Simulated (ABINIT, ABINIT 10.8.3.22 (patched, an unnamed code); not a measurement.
**Quasiparticle gap of CsI (Pm-3m) in ABINIT**

Aim: the G0W0 gap of CsI (Pm-3m) on LDA, step by step.

Calculated with ABINIT 10.8.3.22 (patched build); LDA and many-body steps on it, plane waves.

### Step 1. Starting point

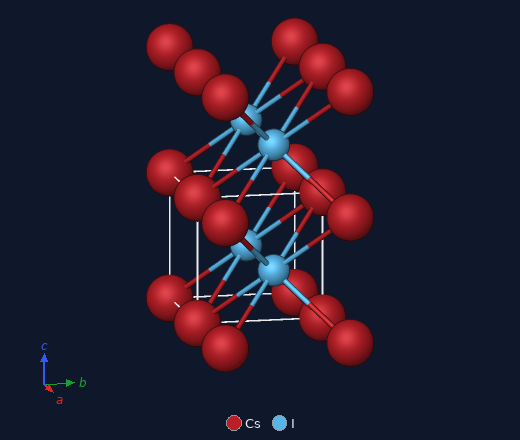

Start, viewed slightly off an axis; caesium red, iodine blue. 2×1×2 cells are drawn. Some periodic images of atoms are drawn too.

The cell and positions come from the Crystallography Open Database and are kept as given unless a step says otherwise. Spin-orbit coupling is left out unless a step names it.

### Step 2. Ground state

This step: ABINIT 10.8.3.22 (patched build); DFT, LDA, plane waves, norm-conserving pseudopotentials.

The ground-state density comes first.

Contents of run.abi:

```
acell 3*1.0 Angstrom
rprim 
  4.566700000000 0.000000000000 0.000000000000
  0.000000000000 4.566700000000 0.000000000000
  0.000000000000 0.000000000000 4.566700000000
ntypat 2
znucl 55 53
natom 2
typat 1 2
xred 
  0.000000000000 0.000000000000 0.000000000000
  0.500000000000 0.500000000000 0.500000000000
pp_dirpath "pseudos"
pseudos "Cs.upf, I.upf"
ecut 31
ngkpt 4 4 4
nshiftk 1
shiftk 0 0 0
kptopt 1
chksymbreak 0
nband 13
occopt 1
tolvrs 1e-10
nstep 60
prtwf 0
optforces 0
optstress 0
indata_prefix "in"
outdata_prefix "out"
tmpdata_prefix "tmp"
```

Started as:

```
abinit run.abi > log
```

Numbers of over 12 decimals in the logs are rounded to 6 here.

What it wrote:

```text
.Version 10.8.3.22 of ABINIT. v10.8.2 released Aug 2026.

 Symmetries : space group Pm -3 m (#221); Bravais cP (primitive cubic)
================================================================================
 Values of the parameters that define the memory need of the present run
     intxc =       0    ionmov =       0      iscf =       7    lmnmax =       8
     lnmax =       8     mgfft =      45  mpssoang =       4    mqgrid =    3001
     natom =       2  nloc_mem =       1    nspden =       1   nspinor =       1
    nsppol =       1      nsym =      48    n1xccc =    2501    ntypat =       2
    occopt =       1   xclevel =       1
-    mband =          13        mffmem =           1         mkmem =          10
       mpw =        5320          nfft =       91125          nkpt =          10
================================================================================
  Rough estimation (10% accuracy) of disk space for files :
================================================================================

--------------------------------------------------------------------------------
------------- Echo of variables that govern the present computation ------------
--------------------------------------------------------------------------------
 -outvars: echo values of preprocessed input variables --------
            acell      1.8897261259E+00  1.8897261259E+00  1.8897261259E+00 Bohr

      chksymbreak           0
             ecut      3.10000000E+01 Hartree
-          fftalg         112

              ixc       -1012
              kpt      0.00000000E+00  0.00000000E+00  0.00000000E+00
                       2.50000000E-01  0.00000000E+00  0.00000000E+00
                       5.00000000E-01  0.00000000E+00  0.00000000E+00
                       2.50000000E-01  2.50000000E-01  0.00000000E+00
                       5.00000000E-01  2.50000000E-01  0.00000000E+00
                       5.00000000E-01  5.00000000E-01  0.00000000E+00
                       2.50000000E-01  2.50000000E-01  2.50000000E-01
                       5.00000000E-01  2.50000000E-01  2.50000000E-01
                       5.00000000E-01  5.00000000E-01  2.50000000E-01
                       5.00000000E-01  5.00000000E-01  5.00000000E-01
         kptrlatt        4    0    0      0    4    0      0    0    4
          kptrlen      3.45192492E+01
P           mkmem          10
            natom           2
            nband          13
            ngfft          45      45      45
             nkpt          10
            nstep          60
             nsym          48
           ntypat           2
              occ      2.000000  2.000000  2.000000  2.000000  2.000000  2.000000
                       2.000000  2.000000  0.000000  0.000000  0.000000  0.000000
                       0.000000
        optforces           0
        optstress           0
            prtwf           0
            rprim      4.5667000000E+00  0.0000000000E+00  0.0000000000E+00
                       0.0000000000E+00  4.5667000000E+00  0.0000000000E+00
[...]
spgroup         221

           tolvrs      1.00000000E-10

             xred      0.0000000000E+00  0.0000000000E+00  0.0000000000E+00
[...]
znucl       55.00000   53.00000

================================================================================

 chkinp: Checking input parameters for consistency.

================================================================================
== DATASET  1 ==================================================================
-   mpi_nproc: 1, omp_nthreads: -1 (-1 if OMP is not activated)

--- !DatasetInfo
iteration_state: {dtset: 1, }
dimensions: {natom: 2, nkpt: 10, mband: 13, nsppol: 1, nspinor: 1, nspden: 1, mpw: 5320, }
cutoff_energies: {ecut:  31.0, pawecutdg:  -1.0, }
electrons: {nelect:   1.60000000E+01, charge:   0.00000000E+00, occopt:   1.00000000E+00, tsmear:   1.00000000E-02, }

 Real(R)+Recip(G) space primitive vectors, cartesian coordinates (Bohr,Bohr^-1):
 R(1)=  8.6298123  0.0000000  0.0000000  G(1)=  0.1158774  0.0000000  0.0000000
 R(2)=  0.0000000  8.6298123  0.0000000  G(2)=  0.0000000  0.1158774  0.0000000
 R(3)=  0.0000000  0.0000000  8.6298123  G(3)=  0.0000000  0.0000000  0.1158774
 Unit cell volume ucvol=  6.4269371E+02 bohr^3
 Angles (23,13,12)=  9.00000000E+01  9.00000000E+01  9.00000000E+01 degrees

 getcut: wavevector=  0.0000  0.0000  0.0000  ngfft=  45  45  45
         ecut(hartree)=     31.000   => boxcut(ratio)=   2.03425

--- Pseudopotential description ------------------------------------------------
- Cs Generated using ONCVPSP code by D. R. Hamann
- 55.00000   9.00000  201201                  znucl, zion, pspdat
12 -1012 3 -1 2328                            pspcod,pspxc,lmax,lloc,mmax
     nproj     2     2     2     2
  pspatm : epsatm=   21.68725381
         --- l  ekb(1:nproj) -->
[...]
pspatm: atomic psp has been read  and splines computed

- I Generated using ONCVPSP code by D. R. Hamann
- 53.00000   7.00000  180309                  znucl, zion, pspdat
12 -1012 2 -1 1182                            pspcod,pspxc,lmax,lloc,mmax
     nproj     2     2     2     0
  pspatm : epsatm=   17.18700033
         --- l  ekb(1:nproj) -->
[...]
2    4.094654    0.714134
 pspatm: atomic psp has been read  and splines computed

   6.21988066E+02                                ecore*ucvol(ha*bohr**3)
--------------------------------------------------------------------------------

_setup2: Arith. and geom. avg. npw (full set) are    5296.047    5296.008

================================================================================

--- !BeginCycle
iteration_state: {dtset: 1, }
solver: {iscf: 7, nstep: 60, nline: 4, wfoptalg: 0, }
tolerances: {tolvrs: 1.00E-10, }

     iter   Etot(hartree)      deltaE(h)  residm     vres2
 ETOT  1  -36.551302965490    -3.655E+01 1.536E-02 6.639E+01
 ETOT  2  -36.567811137688    -1.651E-02 1.413E-03 1.973E+00
 ETOT  3  -36.567904968200    -9.383E-05 6.802E-04 3.553E-01
 ETOT  4  -36.567923930794    -1.896E-05 2.493E-04 6.054E-03
 ETOT  5  -36.567924363243    -4.324E-07 1.382E-04 2.723E-05
 ETOT  6  -36.567924381809    -1.857E-08 6.628E-05 3.921E-07
 ETOT  7  -36.567924383323    -1.514E-09 2.705E-05 4.312E-08
 ETOT  8  -36.567924383469    -1.460E-10 2.088E-05 4.111E-10
 ETOT  9  -36.567924383484    -1.503E-11 5.351E-06 1.646E-10
 ETOT 10  -36.567924383486    -1.720E-12 7.317E-06 4.527E-12

 At SCF step   10       vres2   =  4.53E-12 < tolvrs=  1.00E-10 =>converged.

--- !ResultsGS
iteration_state: {dtset: 1, }
comment   : Summary of ground state results
lattice_vectors:
- [  8.6298123,   0.0000000,   0.0000000, ]
- [  0.0000000,   8.6298123,   0.0000000, ]
- [  0.0000000,   0.0000000,   8.6298123, ]
lattice_lengths: [   8.62981,    8.62981,    8.62981, ]
lattice_angles: [ 90.000,  90.000,  90.000, ] # degrees, (23, 13, 12)
lattice_volume:   6.4269371E+02
convergence: {deltae: -1.720E-12, res2:  4.527E-12, residm:  7.317E-06, diffor:  0.000E+00, }
etotal    :  -3.65679244E+01
entropy   :   0.00000000E+00
fermie    :   4.48929703E-02
cartesian_stress_tensor: null
pressure_GPa: null
xred      :
- [  0.0000E+00,   0.0000E+00,   0.0000E+00, Cs]
- [  5.0000E-01,   5.0000E-01,   5.0000E-01,  I]
cartesian_forces: null
force_length_stats: {min: null, max: null, mean: null, }

 Integrated electronic density in atomic spheres:
 ------------------------------------------------
 Atom  Sphere_radius  Integrated_density
    1        2.00000          4.46365716
    2        2.00000          2.91001893
================================================================================

 ----iterations are completed or convergence reached----

 Mean square residual over all n,k,spin=   77.325E-09; max=  73.166E-07
 reduced coordinates (array xred) for    2 atoms
       0.000000000000      0.000000000000      0.000000000000
       0.500000000000      0.500000000000      0.500000000000
 rms dE/dt=  0.0000E+00; max dE/dt=  0.0000E+00; dE/dt below (all hartree)
    1       0.000000000000      0.000000000000      0.000000000000
    2       0.000000000000      0.000000000000      0.000000000000

 cartesian coordinates (angstrom) at end:
    1      0.000000     0.000000     0.000000
    2      2.283350     2.283350     2.283350
 length scales=  1.889726125908  1.889726125908  1.889726125908 bohr
              =  1.000000000000  1.000000000000  1.000000000000 angstroms
 prteigrs : about to open file out_EIG
 Fermi (or HOMO) energy (hartree) =   0.04489   Average Vxc (hartree)=  -0.30224
 Eigenvalues (hartree) for nkpt=  10  k points:
 kpt#   1, nband= 13, wtk=  0.01563, kpt=  0.0000  0.0000  0.0000 (reduced coord)
  -0.70512   -0.35072   -0.21357   -0.21357   -0.21357    0.04165    0.04165    0.04165
   0.17439    0.19144    0.19144    0.32851    0.32851
 prteigrs : prtvol=0 or 1, do not print more k-points.

--- !EnergyTerms
iteration_state     : {dtset: 1, }
comment             : Components of total free energy in Hartree
kinetic             :  8.32094498318455E+00
hartree             :  4.03842975830786E+00
xc                  : -1.08595250136663E+01
Ewald energy        : -2.72249608835930E+01
psp_core            :  9.67783030749787E-01
local_psp           : -1.72078403199171E+01
non_local_psp       :  5.39724406144857E+00
total_energy        : -3.65679243834856E+01
total_energy_eV     : -9.95063914612853E+02
band_energy         : -3.29455891553839E+00

== END DATASET(S) ==============================================================
================================================================================

 -outvars: echo values of variables after computation  --------
           etotal     -3.6567924383E+01
            nband          13
             nkpt          10
          spgroup         221
 [... the other variables as echoed above ...]

 Calculation completed.
```

Wall time 16 s (1 MPI rank of Arm Neoverse V2, shared host); peak memory 0.08 GiB.

This step gave:

```
total energy               : -995.0639 eV
gap                        : 3.524 eV
k of the valence top       : 0.5, 0.5, 0
k of the conduction bottom : 0, 0, 0
least direct gap           : 3.612 eV
```

The gap is indirect, with the least direct gap 0.09 eV higher.

### Step 3. Bands along the symmetry lines

The cheap functional maps the bands first; the places of the edges decide which points the dearer methods must see.

Contents of run.abi:

```
acell 3*1.0 Angstrom
rprim 
  4.566700000000 0.000000000000 0.000000000000
  0.000000000000 4.566700000000 0.000000000000
  0.000000000000 0.000000000000 4.566700000000
ntypat 2
znucl 55 53
natom 2
typat 1 2
xred 
  0.000000000000 0.000000000000 0.000000000000
  0.500000000000 0.500000000000 0.500000000000
pp_dirpath "pseudos"
pseudos "Cs.upf, I.upf"
ecut 31
iscf -2
irdden 1
kptopt 0
nkpt 50
kpt 
  0.00000000 0.00000000 0.00000000
  0.00000000 0.06250000 0.00000000
  0.00000000 0.12500000 0.00000000
  0.00000000 0.18750000 0.00000000
  0.00000000 0.25000000 0.00000000
  0.00000000 0.31250000 0.00000000
  0.00000000 0.37500000 0.00000000
  0.00000000 0.43750000 0.00000000
  0.00000000 0.50000000 0.00000000
  0.06250000 0.50000000 0.00000000
  0.12500000 0.50000000 0.00000000
  0.18750000 0.50000000 0.00000000
  0.25000000 0.50000000 0.00000000
  0.31250000 0.50000000 0.00000000
  0.37500000 0.50000000 0.00000000
  0.43750000 0.50000000 0.00000000
  0.50000000 0.50000000 0.00000000
  0.43750000 0.43750000 0.00000000
  0.37500000 0.37500000 0.00000000
  0.31250000 0.31250000 0.00000000
  0.25000000 0.25000000 0.00000000
  0.18750000 0.18750000 0.00000000
  0.12500000 0.12500000 0.00000000
  0.06250000 0.06250000 0.00000000
  0.00000000 0.00000000 0.00000000
  0.06250000 0.06250000 0.06250000
  0.12500000 0.12500000 0.12500000
  0.18750000 0.18750000 0.18750000
  0.25000000 0.25000000 0.25000000
  0.31250000 0.31250000 0.31250000
  0.37500000 0.37500000 0.37500000
  0.43750000 0.43750000 0.43750000
  0.50000000 0.50000000 0.50000000
  0.43750000 0.50000000 0.43750000
  0.37500000 0.50000000 0.37500000
  0.31250000 0.50000000 0.31250000
  0.25000000 0.50000000 0.25000000
  0.18750000 0.50000000 0.18750000
  0.12500000 0.50000000 0.12500000
  0.06250000 0.50000000 0.06250000
  0.00000000 0.50000000 0.00000000
  0.50000000 0.50000000 0.50000000
  0.50000000 0.50000000 0.43750000
  0.50000000 0.50000000 0.37500000
  0.50000000 0.50000000 0.31250000
  0.50000000 0.50000000 0.25000000
  0.50000000 0.50000000 0.18750000
  0.50000000 0.50000000 0.12500000
  0.50000000 0.50000000 0.06250000
  0.50000000 0.50000000 0.00000000
istwfk *1
nband 15
nbdbuf 2
tolwfr 1e-08
nstep 40
prtwf 0
prtvol 0
indata_prefix "in"
outdata_prefix "out"
tmpdata_prefix "tmp"
```

Started as:

```
abinit run.abi > log
```

What it wrote:

```text
.Version 10.8.3.22 of ABINIT. v10.8.2 released Aug 2026.

 Symmetries : space group Pm -3 m (#221); Bravais cP (primitive cubic)
[... echo of the input left out ...]
== DATASET  1 ==================================================================
-   mpi_nproc: 1, omp_nthreads: -1 (-1 if OMP is not activated)

--- !DatasetInfo
iteration_state: {dtset: 1, }
dimensions: {natom: 2, nkpt: 50, mband: 15, nsppol: 1, nspinor: 1, nspden: 1, mpw: 5400, }
cutoff_energies: {ecut:  31.0, pawecutdg:  -1.0, }
electrons: {nelect:   1.60000000E+01, charge:   0.00000000E+00, occopt:   1.00000000E+00, tsmear:   1.00000000E-02, }

 Real(R)+Recip(G) space primitive vectors, cartesian coordinates (Bohr,Bohr^-1):
 R(1)=  8.6298123  0.0000000  0.0000000  G(1)=  0.1158774  0.0000000  0.0000000
 R(2)=  0.0000000  8.6298123  0.0000000  G(2)=  0.0000000  0.1158774  0.0000000
 R(3)=  0.0000000  0.0000000  8.6298123  G(3)=  0.0000000  0.0000000  0.1158774
 Unit cell volume ucvol=  6.4269371E+02 bohr^3
 Angles (23,13,12)=  9.00000000E+01  9.00000000E+01  9.00000000E+01 degrees

 getcut: wavevector=  0.0000  0.0000  0.0000  ngfft=  45  45  45
         ecut(hartree)=     31.000   => boxcut(ratio)=   2.03425

--- Pseudopotential description ------------------------------------------------
- Cs Generated using ONCVPSP code by D. R. Hamann
- 55.00000   9.00000  201201                  znucl, zion, pspdat
12 -1012 3 -1 2328                            pspcod,pspxc,lmax,lloc,mmax
     nproj     2     2     2     2
  pspatm : epsatm=   21.68725381
         --- l  ekb(1:nproj) -->
             0    6.247599    0.778427
             1    6.343167    0.797067
             2    3.778962    0.917083
[...]
pspatm: atomic psp has been read  and splines computed

- I Generated using ONCVPSP code by D. R. Hamann
- 53.00000   7.00000  180309                  znucl, zion, pspdat
12 -1012 2 -1 1182                            pspcod,pspxc,lmax,lloc,mmax
     nproj     2     2     2     0
  pspatm : epsatm=   17.18700033
         --- l  ekb(1:nproj) -->
[...]
pspatm: atomic psp has been read  and splines computed

--------------------------------------------------------------------------------

================================================================================
 prteigrs : about to open file out_EIG
 Non-SCF case, kpt    1 (  0.00000  0.00000  0.00000), residuals and eigenvalues=
  7.41E-09  7.78E-09  3.68E-09  5.34E-09  4.90E-09  3.58E-09  5.44E-09  8.18E-09
  5.53E-09  3.30E-09  9.59E-09  8.47E-09  9.68E-09  2.54E-08  2.38E-06
 -7.0512E-01 -3.5072E-01 -2.1357E-01 -2.1357E-01 -2.1357E-01  4.1655E-02
  4.1655E-02  4.1655E-02  1.7439E-01  1.9144E-01  1.9144E-01  3.2851E-01
[...]
Non-SCF case, kpt    2 (  0.00000  0.06250  0.00000), residuals and eigenvalues=
  9.01E-09  8.62E-09  8.49E-09  2.23E-09  7.77E-09  8.88E-09  7.24E-09  8.80E-09
[...]
9.92E-09  8.27E-09  4.15E-09  4.05E-09  8.19E-09  8.80E-09  7.61E-09  7.28E-09
  7.53E-09  4.63E-09  5.06E-09  8.04E-09  7.55E-09  9.18E-09  3.04E-08
[...]
Non-SCF case, kpt   49 (  0.50000  0.50000  0.06250), residuals and eigenvalues=
[...]
Non-SCF case, kpt   50 (  0.50000  0.50000  0.00000), residuals and eigenvalues=
[...]
-7.0335E-01 -3.4451E-01 -2.2774E-01 -2.2774E-01 -2.0957E-01  1.2860E-02
  1.2860E-02  4.4893E-02  1.9197E-01  2.1882E-01  2.6505E-01  2.6505E-01
[...]
--- !ResultsGS
iteration_state: {dtset: 1, }
comment   : Summary of ground state results
lattice_vectors:
- [  8.6298123,   0.0000000,   0.0000000, ]
- [  0.0000000,   8.6298123,   0.0000000, ]
- [  0.0000000,   0.0000000,   8.6298123, ]
lattice_lengths: [   8.62981,    8.62981,    8.62981, ]
lattice_angles: [ 90.000,  90.000,  90.000, ] # degrees, (23, 13, 12)
lattice_volume:   6.4269371E+02
convergence: {deltae:  0.000E+00, res2:  0.000E+00, residm:  9.965E-09, diffor:  0.000E+00, }
etotal    :  -3.65679244E+01
entropy   :   0.00000000E+00
fermie    :   4.48929703E-02
cartesian_stress_tensor: null
pressure_GPa: null
xred      :
- [  0.0000E+00,   0.0000E+00,   0.0000E+00, Cs]
- [  5.0000E-01,   5.0000E-01,   5.0000E-01,  I]
cartesian_forces: null
force_length_stats: {min: null, max: null, mean: null, }

 Integrated electronic density in atomic spheres:
 ------------------------------------------------
 Atom  Sphere_radius  Integrated_density
[...]
================================================================================

 ----iterations are completed or convergence reached----

 Mean square residual over all n,k,spin=   71.830E-10; max=  99.650E-10
 reduced coordinates (array xred) for    2 atoms
       0.000000000000      0.000000000000      0.000000000000
       0.500000000000      0.500000000000      0.500000000000

 cartesian coordinates (angstrom) at end:
    1      0.000000     0.000000     0.000000
    2      2.283350     2.283350     2.283350
 length scales=  1.889726125908  1.889726125908  1.889726125908 bohr
              =  1.000000000000  1.000000000000  1.000000000000 angstroms
 prteigrs : about to open file out_EIG
 Eigenvalues (hartree) for nkpt=  50  k points:
 kpt#   1, nband= 15, wtk=  1.00000, kpt=  0.0000  0.0000  0.0000 (reduced coord)
[...]
kpt#   2, nband= 15, wtk=  1.00000, kpt=  0.0000  0.0625  0.0000 (reduced coord)
[...]
kpt#   3, nband= 15, wtk=  1.00000, kpt=  0.0000  0.1250  0.0000 (reduced coord)
[...]
kpt#  49, nband= 15, wtk=  1.00000, kpt=  0.5000  0.5000  0.0625 (reduced coord)
  -0.70332   -0.34437   -0.22758   -0.22758   -0.21013    0.01218    0.01218    0.04228
   0.19475    0.22325    0.26572    0.26572    0.38597    0.38598    0.39419
 kpt#  50, nband= 15, wtk=  1.00000, kpt=  0.5000  0.5000  0.0000 (reduced coord)
  -0.70335   -0.34451   -0.22774   -0.22774   -0.20957    0.01286    0.01286    0.04489
   0.19197    0.21882    0.26505    0.26505    0.38700    0.38729    0.39435

== END DATASET(S) ==============================================================
================================================================================

 -outvars: echo values of variables after computation  --------
            nband          15
             nkpt          50
          spgroup         221
 [... the other variables as echoed above ...]

 Calculation completed.
```

Wall time 69 s (1 MPI rank); peak memory 0.12 GiB.

Numbers from this step:

| Item | Value |
| --- | --- |
| gap | 3.524 eV |
| k of the valence top | 0.5, 0.5, 0 |
| k of the conduction bottom | 0, 0, 0 |
| least direct gap | 3.612 eV |

The gap is 3.524 eV, as in the run before at this level.

Electronic bands along the path, in eV, zero at the top of the highest filled band; v1 is the highest filled band, c1 the lowest empty one:

```csv
point,v4,v3,v2,v1,c1,c2,c3,c4
Γ,-7.03,-0.09,-0.09,-0.09,3.52,3.99,3.99,7.72
X,-6.97,-1.62,-0.25,-0.25,5.01,6.23,6.50,6.58
M,-6.92,-0.87,-0.87,0.00,4.00,4.73,5.99,5.99
Γ,-7.03,-0.09,-0.09,-0.09,3.52,3.99,3.99,7.72
R,-7.30,-1.34,-1.34,-1.34,6.96,6.96,6.96,7.75
X,-6.97,-1.62,-0.25,-0.25,5.01,6.23,6.50,6.58
jump to R,-7.30,-1.34,-1.34,-1.34,6.96,6.96,6.96,7.75
M,-6.92,-0.87,-0.87,0.00,4.00,4.73,5.99,5.99
```

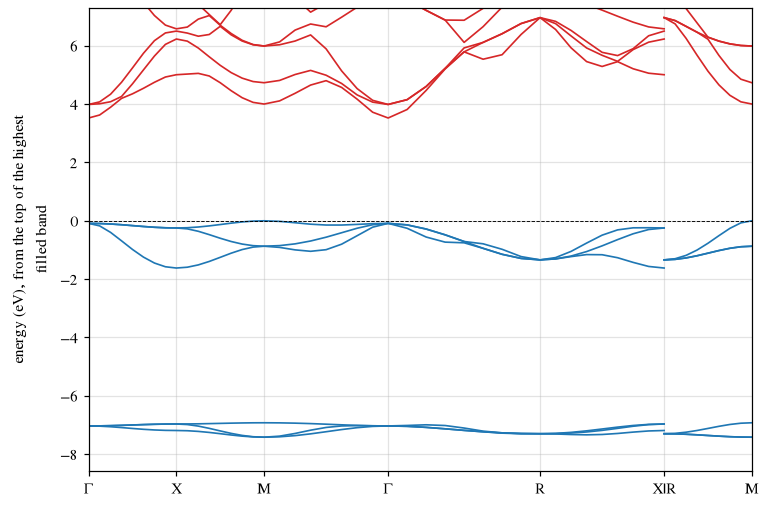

Electronic bands along the path; lines of filled and empty bands in two colours.

[end of part 1 of 2]

[Paths, hosts, dates, memory and timing lines, banners, echoed tables and standing remarks are left out of the program output.]

[Logs are printed without paths, hosts, clocks, repeated set-up lines and the standing remarks that a program may print on its own settings, such as how far it seeks lower states.]

[Runs of the session that timed out or met a known fault of the program may be left out.]

[Hosts, paths, dates, database ids (printed as entryN), source tags and the programs' standing remarks are cut or masked in the printed files.]

[G0W0 gaps are taken among the corrected bands and points alone; a level outside them can change the order at an edge.]

[Where the unnamed code stands beside ABINIT at settings called matched, ABINIT's density can come from a denser mesh and the files from another edition; pairs whose starting gaps differed by over 0.03 eV were left out, so agreement reads better than it is.]
